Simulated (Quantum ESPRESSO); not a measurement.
# Atomic motion in the optical modes of LiF

LiF, hexagonal, space group P6₃mc (No. 186), with a = 3.029 Å and c = 4.649 Å. Drawn are two of the zone-centre modes. The arrows give direction and relative size of each atom's displacement. Modes computed with LDA in Quantum ESPRESSO (a plane-wave cutoff of 1306 eV and 9 × 9 × 4 k-points), at the computed lattice constants.

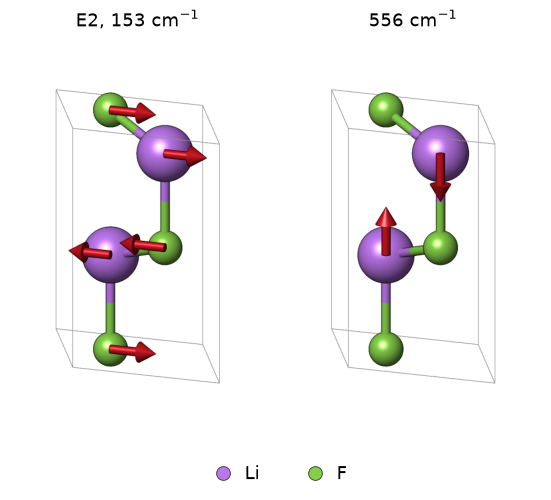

- The E2 mode at 153 cm⁻¹ is twofold, so the motion can also point elsewhere; in it F has 76 % of the kinetic energy. It absorbs no infrared light.
- The mode at 556 cm⁻¹: Li has 100 % of the kinetic energy. It absorbs no infrared light.

LiF normally takes another structure (Fm3̄m).

Wall times in the study that this comes from, which may hold more runs than are used here (LDA, LiF, 4 atoms, k-mesh 9×9×4, cutoff 96 Ry), on shared hosts:

| program | run | hardware | wall time |
| --- | --- | --- | --- |
| Quantum ESPRESSO's pw.x | SCF | 4 MPI ranks of Arm Neoverse V1 | 7.2 s |
| Quantum ESPRESSO's ph.x | phonons by linear response | 4 MPI ranks of Arm Neoverse V1 | 3.3 min |
| Quantum ESPRESSO's dynmat.x | zone-centre modes, IR and Raman | 1 thread of Arm Neoverse V1 | 0.45 s |

Each time is that of one step. Some steps read the files of earlier runs, which need not all be listed here.

[This study's Quantum ESPRESSO runs used version 7.5.]
